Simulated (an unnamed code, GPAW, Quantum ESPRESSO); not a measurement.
# The valence band of TaC as photoemission sees it, part 7 of 7

What would valence photoemission of TaC look like, and what sets its shape?

unnamed code, Quantum ESPRESSO 7.5 and GPAW 26.7.0; DFT, PBE, plane-wave PAW, default files, scalar-relativistic (the session's first sound run).

So far. Step 5 (Quantum ESPRESSO: self-consistent run): The run ends at a pressure of 5.12 GPa. Step 8 (Quantum ESPRESSO: bands): Of the bands kept, 3 cross the Fermi level on this path.

The database entry behind the starting cell differs from later determinations by our own check (0.1 to 0.3 % short, probably kX units), so it need not match the best structure at ambient conditions.

## (9) The same cell in GPAW

This step: DFT, PBE, PAW datasets of GPAW, plane waves, scalar-relativistic (GPAW 26.7.0).

GPAW, with its own PAW datasets and plane waves, is a further check on the main run's cell.

Input file run.py:

```python
import json
import numpy as np
from ase import Atoms
from ase.parallel import paropen
from gpaw import GPAW, PW, FermiDirac, Mixer, MixerDif, setup_paths

atoms = Atoms(['Ta', 'C'],
              cell=[[0.0, 2.223, 2.223], [2.223, 0.0, 2.223], [2.223, 2.223, 0.0]],
              scaled_positions=[[0.0, 0.0, 0.0], [0.5, 0.5, 0.5]],
              pbc=(True, True, True))
params = dict(mode=PW(500),
              xc='PBE',
              kpts={'size': (14, 14, 14), 'gamma': True},
              occupations=FermiDirac(0.05),
              nbands=-8,
              maxiter=200,
              txt='gs.txt')
atoms.calc = calc = GPAW(**params)
atoms.get_potential_energy()
ef = calc.get_fermi_level()
nk, ns = len(calc.get_ibz_k_points()), calc.get_number_of_spins()
out = dict(free=atoms.get_potential_energy(force_consistent=True), ef=ef, nel=calc.get_number_of_electrons(), cell=atoms.cell[:], frac=atoms.get_scaled_positions(wrap=False),
           eig=[[calc.get_eigenvalues(k, s) for k in range(nk)] for s in range(ns)], forces=atoms.get_forces(apply_constraint=False))
dense = calc.fixed_density(kpts={'size': (22, 22, 22), 'gamma': True}, txt='dos.txt')
out['eig_dense'] = [[dense.get_eigenvalues(k, s) for k in range(len(dense.get_ibz_k_points()))] for s in range(ns)]
dos = dense.dos(shift_fermi_level=False)
e = ef + np.arange(-36, 12, 0.05)
out['e'], out['dos'] = e - ef, dos.raw_dos(e, width=0.1)
kpts = [[0.0, 0.0, 0.0], [0.033333, 0.0, 0.033333], [0.066667, 0.0, 0.066667], [0.1, 0.0, 0.1], ..., [0.5, 0.0, 0.5]]  # list cut here
bands = calc.fixed_density(kpts=kpts, symmetry='off', txt='bands.txt', convergence={'bands': -2})
out['band_e'] = [[bands.get_eigenvalues(k, s) for k in range(len(kpts))] for s in range(ns)]
with paropen('out.json', 'w') as f:
    json.dump(out, f, default=lambda a: a.tolist())
```

Command:

```console
$ OMP_NUM_THREADS=1 mpirun -n 2 gpaw python run.py > run.log
```

Numbers of over 12 decimals in the logs are rounded to 6 here.

The program printed:

```text
__  _  _
 | _ |_)|_||  |
 |__||  | ||/\| - 26.7.0

units:  Angstrom and eV
cores:  2
OpenMP: True

Versions:

Paths:

Git-hashes:

OMP_NUM_THREADS: 1

Environment variables:
  GPAW_CPUPY:          False
  GPAW_DEBUG:          False
  GPAW_MPI_BACKEND:    cgpaw
  GPAW_MPI_OPTIONS:    None
  GPAW_NO_C_EXTENSION: False
  GPAW_NO_GPU_MPI:     False
  GPAW_TRACE:          False
  GPAW_USE_GPUS:       False

Input parameters:
  mode=PW(ecut=500.0),
  kpts=MonkhorstPack(size=(14, 14, 14), gamma=True),
  maxiter=200,
  nbands=-8,
  occupations=Occupations(name='fermi-dirac', width=0.05, fixmagmom=False),
  xc=XC(name='PBE')

Diagonalizing LCAO Hamiltonian
Converting LCAO to pw mode

              C

       Ta

Atoms  # Å, Bohr magnetons
|   | symbol |        x |        y |        z |    initial magnetic moments |
|---|--------|----------|----------|----------|-----------------------------|
| 0 |     Ta | 0.000000 | 0.000000 | 0.000000 | ( 0.0000,  0.0000,  0.0000) |
| 1 |      C | 2.223000 | 2.223000 | 2.223000 | ( 0.0000,  0.0000,  0.0000) |

Unit cell  # Å
| periodic |        x |        y |        z |  lengths |    angles |
|----------|----------|----------|----------|----------|-----------|
|      yes | 0.000000 | 2.223000 | 2.223000 | 3.143797 | 60.000000 |
|      yes | 2.223000 | 0.000000 | 2.223000 | 3.143797 | 60.000000 |
|      yes | 2.223000 | 2.223000 | 0.000000 | 3.143797 | 60.000000 |

Number of symmetries: 48
Symmetry operations  # r_c * U_cc + t_c -> r_c
|    | kind |            matrix            |
|----|------|------------------------------|
|  0 |  σ   |  1, 0, 0,  1, 0,-1,  1,-1, 0 |
|  1 |  C2  |  1, 0, 0,  1,-1, 0,  1, 0,-1 |
|  2 |  E   |  1, 0, 0,  0, 1, 0,  0, 0, 1 |
|  3 |  σ   |  1, 0, 0,  0, 0, 1,  0, 1, 0 |
|  4 |  C4  |  1, 0,-1,  1, 0, 0,  1,-1, 0 |
|  5 |  S6  |  1, 0,-1,  1,-1, 0,  1, 0, 0 |
|  6 |  σ   |  1, 0,-1,  0, 1,-1,  0, 0,-1 |
|  7 |  C3  |  1, 0,-1,  0, 0,-1,  0, 1,-1 |
|  8 |  S6  |  1,-1, 0,  1, 0, 0,  1, 0,-1 |
|  9 |  C4  |  1,-1, 0,  1, 0,-1,  1, 0, 0 |
| 10 |  C3  |  1,-1, 0,  0,-1, 1,  0,-1, 0 |
| 11 |  σ   |  1,-1, 0,  0,-1, 0,  0,-1, 1 |
| 12 |  σ   |  0, 1, 0,  1, 0, 0,  0, 0, 1 |
| 13 |  C4  |  0, 1, 0,  0, 1,-1, -1, 1, 0 |
| 14 |  C3  |  0, 1, 0,  0, 0, 1,  1, 0, 0 |
| 15 |  S6  |  0, 1, 0, -1, 1, 0,  0, 1,-1 |
| 16 |  C2  |  0, 1,-1,  1, 0,-1,  0, 0,-1 |
| 17 |  σ   |  0, 1,-1,  0, 1, 0, -1, 1, 0 |
| 18 |  S4  |  0, 1,-1,  0, 0,-1,  1, 0,-1 |
| 19 |  C4  |  0, 1,-1, -1, 1, 0,  0, 1, 0 |
| 20 |  C3  |  0, 0, 1,  1, 0, 0,  0, 1, 0 |
| 21 |  σ   |  0, 0, 1,  0, 1, 0,  1, 0, 0 |
| 22 |  S6  |  0, 0, 1,  0,-1, 1, -1, 0, 1 |
| 23 |  C4  |  0, 0, 1, -1, 0, 1,  0,-1, 1 |
| 24 |  S4  |  0, 0,-1,  1, 0,-1,  0, 1,-1 |
| 25 |  C3  |  0, 0,-1,  0, 1,-1,  1, 0,-1 |
| 26 |  C2  |  0, 0,-1,  0,-1, 0, -1, 0, 0 |
| 27 |  S6  |  0, 0,-1, -1, 0, 0,  0,-1, 0 |
| 28 |  S4  |  0,-1, 1,  1,-1, 0,  0,-1, 0 |
| 29 |  C4  |  0,-1, 1,  0, 0, 1, -1, 0, 1 |
| 30 |  C2  |  0,-1, 1,  0,-1, 0,  1,-1, 0 |
| 31 |  σ   |  0,-1, 1, -1, 0, 1,  0, 0, 1 |
| 32 |  C3  |  0,-1, 0,  1,-1, 0,  0,-1, 1 |
| 33 |  S6  |  0,-1, 0,  0, 0,-1, -1, 0, 0 |
| 34 |  S4  |  0,-1, 0,  0,-1, 1,  1,-1, 0 |
| 35 |  C2  |  0,-1, 0, -1, 0, 0,  0, 0,-1 |
| 36 |  C2  | -1, 1, 0,  0, 1, 0,  0, 1,-1 |
| 37 |  S6  | -1, 1, 0,  0, 1,-1,  0, 1, 0 |
| 38 |  S4  | -1, 1, 0, -1, 0, 1, -1, 0, 0 |
| 39 |  C3  | -1, 1, 0, -1, 0, 0, -1, 0, 1 |
| 40 |  S6  | -1, 0, 1,  0, 0, 1,  0,-1, 1 |
| 41 |  C2  | -1, 0, 1,  0,-1, 1,  0, 0, 1 |
| 42 |  C3  | -1, 0, 1, -1, 1, 0, -1, 0, 0 |
| 43 |  S4  | -1, 0, 1, -1, 0, 0, -1, 1, 0 |
| 44 |  C2  | -1, 0, 0,  0, 0,-1,  0,-1, 0 |
| 45 |  i   | -1, 0, 0,  0,-1, 0,  0, 0,-1 |
| 46 |  σ   | -1, 0, 0, -1, 1, 0, -1, 0, 1 |
| 47 |  C2  | -1, 0, 0, -1, 0, 1, -1, 1, 0 |

BZ-sampling:
  Number of BZ points: 2744
  Number of IBZ points: 104

  Monkhorst-Pack size: [14, 14, 14]
  Monkhorst-Pack shift: [0.035714, 0.035714, 0.035714]

K-points  # in reciprocal-cell coordinates
|     |                                coordinates |     weight |
|-----|--------------------------------------------|------------|
|   0 | (  0.00000000,   0.00000000,   0.00000000) | 0.00036443 |
|   1 | (  0.07142857,   0.07142857,   0.00000000) | 0.00218659 |
|   2 | (  0.07142857,   0.07142857,   0.07142857) | 0.00291545 |
|   3 | (  0.14285714,   0.07142857,   0.07142857) | 0.00437318 |
|   4 | (  0.14285714,   0.14285714,   0.00000000) | 0.00218659 |
|   5 | (  0.14285714,   0.14285714,   0.07142857) | 0.00874636 |
|   6 | (  0.14285714,   0.14285714,   0.14285714) | 0.00291545 |
|   7 | (  0.21428571,   0.14285714,   0.07142857) | 0.00874636 |
|   8 | (  0.21428571,   0.14285714,   0.14285714) | 0.00874636 |
|   9 | (  0.21428571,   0.21428571,   0.00000000) | 0.00218659 |
| ... |                                            |            |
| 103 | (  0.50000000,   0.50000000,   0.50000000) | 0.00145773 |

Plane wave coefficients: 568
Cutoff: 500.0 eV

Spin-components: 1 (collinear spins)
Bands:           16
Projectors:      11
Spin-degeneracy: 2
Datatype:        complex128

  Storage: CPU
  Wave functions: 14_297_088 bytes (7_148_544 per core)
  Projectors: 19_658_496 bytes (9_829_248 per core)

Parallelization:
  kpt:    2
  domain: 1
  band:   1

Density:
  Valence electrons: 17.0
  Components: 1
  Grid points: [18 18 18]
  Charge: 0.0  # |e|

Potential:
  Grid points: [18 18 18]

species:
  Ta:
    name:    Tantalum
    Z:       73.0
    valence: 13
    core:    60
    charge:  0.0  # [|e|]
    file:    Ta.PBE.gz
    compensation charges:
      type: gauss
      rc: 0.42  # [Å]
      lmax: 2
    cutoffs:
      filter: 2.36  # [Å]
      core: 3.45  # [Å]
    projectors
    | kind |    occ | energy [eV] | rcut [Å] |
    |------|--------|-------------|----------|
    |   5s |  2.000 |     -72.790 |    1.365 |
    |   6s |  2.000 |      -5.429 |    1.365 |
    |   5p |  6.000 |     -39.427 |    1.349 |
    |   6p |  0.000 |      -1.396 |    1.349 |
    |   5d |  3.000 |      -3.603 |    1.307 |
    |    d |        |      23.609 |    1.307 |

    Using partial waves for Ta as LCAO basis

  C:
    name:    Carbon
    Z:       6.0
    valence: 4
    core:    2
    charge:  0.0  # [|e|]
    file:    C.PBE.gz
    compensation charges:
      type: gauss
      rc: 0.20  # [Å]
      lmax: 2
    cutoffs:
      filter: 1.14  # [Å]
      core: 1.14  # [Å]
    projectors
    | kind |    occ | energy [eV] | rcut [Å] |
    |------|--------|-------------|----------|
    |   2s |  2.000 |     -13.751 |    0.635 |
    |   2p |  2.000 |      -5.284 |    0.635 |
    |    s |        |      13.461 |    0.635 |
    |    p |        |      21.927 |    0.635 |
    |    d |        |       0.000 |    0.635 |

    Using partial waves for C as LCAO basis

Reference energy: -425200.069516  # eV

eigensolver:
  PPCG
  Converge bands: occupied
  niter=2

density mixing:
  MSR1-Mixer
  Pratt-step length: 0.05
  Maximum mixing coefficient: 0.75
  Old densities: 10
  SVD Regularization: 0.005
  Good broyden scale: 1.0
  Trust region scale: 1.0
  Backstep threshold: 4.0
  History deletion threshold: 6.0
  Fourier metric: weight=20.0, sigma=0.015

occupation numbers:
  Fermi-Dirac:
    width: 0.0500  # eV

poisson solver:
  ecut: 4000.0  # eV

xc functional:
  name: PBE with 2 nearest neighbor stencil

convergence criteria:
- Maximum [total energy] change in last 3 cyles: 0.0005 eV / valence electron
- Maximum integral of absolute [dens]ity change: 0.0001 electrons / valence electron
- Maximum integral of absolute [eigenst]ate change: 4e-08 eV^2 / valence electron
maximum number of iterations: 200

SCF iterations
|iter     |      energy | eigst |  dens |
|---------|-------------|-------|-------|
|iter:   1|  -22.293149 | +0.08 |       |
|iter:   2|  -21.693223 | -2.18 | -0.85 |
|iter:   3|  -20.238105 | -1.16 | -0.91 |
|iter:   4|  -20.247948 | -3.16 | -1.70 |
|iter:   5|  -20.257053 | -3.47 | -1.92 |
|iter:   6|  -20.256976 | -5.23 | -3.04 |
|iter:   7|  -20.256975c| -6.76 | -3.75 |
|iter:   8|  -20.256975c| -7.62c| -4.25c|

Converged in 8 steps
Energy contributions relative to reference atoms: (reference = -425200.069516)

Energy contributions:
  Kinetic:          20.899322
  Coulomb:         -21.618293
  Zero:             -0.151152
  External:          0.000000
  Xc:              -19.383366
  Entropy:          -0.006971
  Spinorbit:         0.000000
  ----------------------------
  Free energy:     -20.260461
  Extrapolated:    -20.256975

dipole moment: (-15.958385, -15.958385, -15.958385)  # |e|*Ang

Fermi level: 14.311
Eigenvalues  # (at kpt = [0.000, 0.000, 0.000])
| band index |      eig [eV] | occ [0-2] |
|------------|---------------|-----------|
|          0 |       -54.357 |     2.000 |
|        ... |               |           |
|          3 |       -20.825 |     2.000 |
|          4 |        -0.573 |     2.000 |
|          5 |        12.908 |     2.000 |
|          6 |        12.908 |     2.000 |
|          7 |        12.908 |     2.000 |
|          8 |        13.735 |     2.000 |
|          9 |        13.735 |     2.000 |
|         10 |        13.735 |     2.000 |
|         11 |        14.921 |     0.000 |
|         12 |        14.921 |     0.000 |
|         13 |        20.900 |     0.000 |
|         14 |        38.189 |     0.000 |
|         15 |        38.189 |     0.000 |

No gap
No difference between direct/indirect transitions

Forces  # eV/Ang
|        x |        y |        z |
|----------|----------|----------|
| -0.00000 |  0.00000 | -0.00000 |  # Ta   0
|  0.00000 | -0.00000 |  0.00000 |  # C    1

  Forces:  0.041  #

Max RSS: 290.688  # MiB
```

Hardware: 2 MPI ranks of Arm Neoverse V2, shared host.

This step gave:

- free energy: -20.26 eV
- Fermi energy: 14.31 eV
- DOS at the Fermi level: 0.533 states/eV/cell

The electronic bands at the labelled points (eV, zero at the Fermi level; # counts the bands kept):

```
    point     #2     #3     #4     #5     #6     #7    #8    #9
        Γ  -1.40  -1.40  -1.40  -0.58  -0.58  -0.58  0.61  0.61
        X  -4.69  -4.63  -1.85  -1.85   2.58   4.05  4.05  6.93
        U  -5.98  -4.97  -3.92  -0.68   3.10   3.95  6.26  6.34
jump to K  -5.98  -4.97  -3.92  -0.68   3.10   3.95  6.26  6.34
        Γ  -1.40  -1.40  -1.40  -0.58  -0.58  -0.58  0.61  0.61
        L  -8.81  -5.56  -5.56   2.67   2.67   3.67  5.31  9.94
        W  -5.37  -5.07  -5.07   1.55   1.55   4.06  4.98  6.37
        X  -4.69  -4.63  -1.85  -1.85   2.58   4.05  4.05  6.93
```

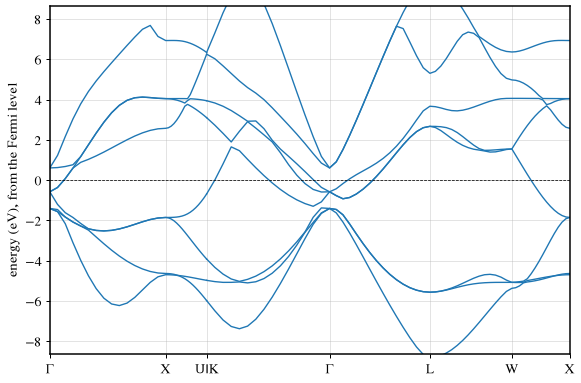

Electronic bands along the path.

The DOS has structure finer than the step of the table below, so its rows give means over 2 eV, whole bins alone (the curve runs from -15.9 to 7.95 eV). Peaks (eV: height): -11.7: 1.26, -5.0: 4.77, 4.0: 2.67, 7.5: 1.35.

The DOS by E, zero at the Fermi level; means over each step:

```
E (eV)  DOS (states/eV/cell)
   -14                 0.127
   -12                 0.829
   -10                0.0446
    -8                 0.313
    -6                  1.18
    -4                  1.36
    -2                 0.383
     0                 0.638
     2                  1.24
     4                  1.38
     6                 0.708
```

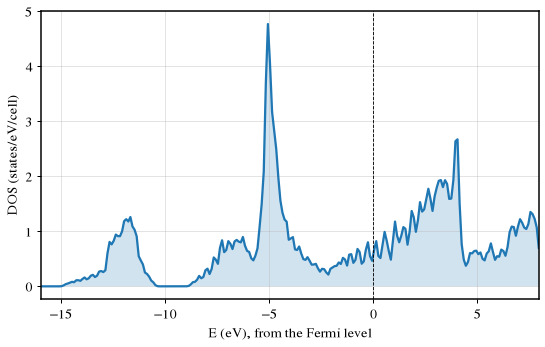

DOS, plotted against E.

## (10) Cross-check between programs

Each program ran the same cell and functional with its own potentials and basis. Levels are from each run's zero of energy.

```
quantity  unnamed  QE  GPAW
```

## (11) What came out

```
least gap on the mesh and the path                           : under 0.05 eV or none
strongest listed peak within 13 eV of the zero, at 1486.7 eV : 5.0 eV binding, mostly Ta 5d
strongest listed peak within 13 eV of the zero, at 21.2 eV   : 5.0 eV binding, mostly Ta 5d
Ta 5d centre of the filled part                              : -5.25 eV (3.7 states an atom)
PBE (4.5 s on 2 threads)                                     : no clear gap, highest Al Kα peak within 13 eV at 5.0 eV (Ta 5d)
spin–orbit (45 s on 2 threads)                               : no clear gap, highest Al Kα peak within 13 eV at 4.9 eV (Ta 5d)
LDA (4.4 s on 2 threads)                                     : no clear gap, highest Al Kα peak within 13 eV at 4.8 eV (Ta 5d)
qe                                                           : no clear gap, highest Al Kα peak within 13 eV at 4.9 eV (Ta 5d)
```

What this shows: TaC is without a gap at the base level, and its valence spectrum changes with photon energy as the shells' cross sections do. At 21.2 eV the valence spectrum has its highest listed peak within 10.8 eV at 5.0 eV (Ta 5d). At 1486.7 eV the valence spectrum has its highest listed peaks within 13 eV at 0.3 eV (Ta 5d), 5.0 eV (Ta 5d) and 11.8 eV (Ta 5d). The shell named is the one with most of the intensity, cross sections included, not always the one with most states there. At 21.2 eV the area is led by Ta 5d (67 %), at 8047.8 eV by Ta 5d (88 %). Kohn–Sham levels aren't quasiparticle energies, so peak positions are approximate. Each run has its own recipe for the spectra (widths, photon energies, in some runs the light), so peak heights and places can differ between runs for that reason too.

[Logs are printed without paths, hosts, clocks, repeated set-up lines and the standing remarks that a program may print on its own settings, such as how far it seeks lower states.]

[Hosts, paths, dates, database ids (printed as entryN), source tags and the programs' standing remarks are cut or masked in the printed files.]

[Maps of the electrostatic potential energy from the unnamed code leave out the sawtooth potential of an applied field or a dipole correction, so their vacuum need not be flat; work functions include it.]

[Peak lists hold at most the 14 tallest peaks of each spectrum; further lines can be left out.]
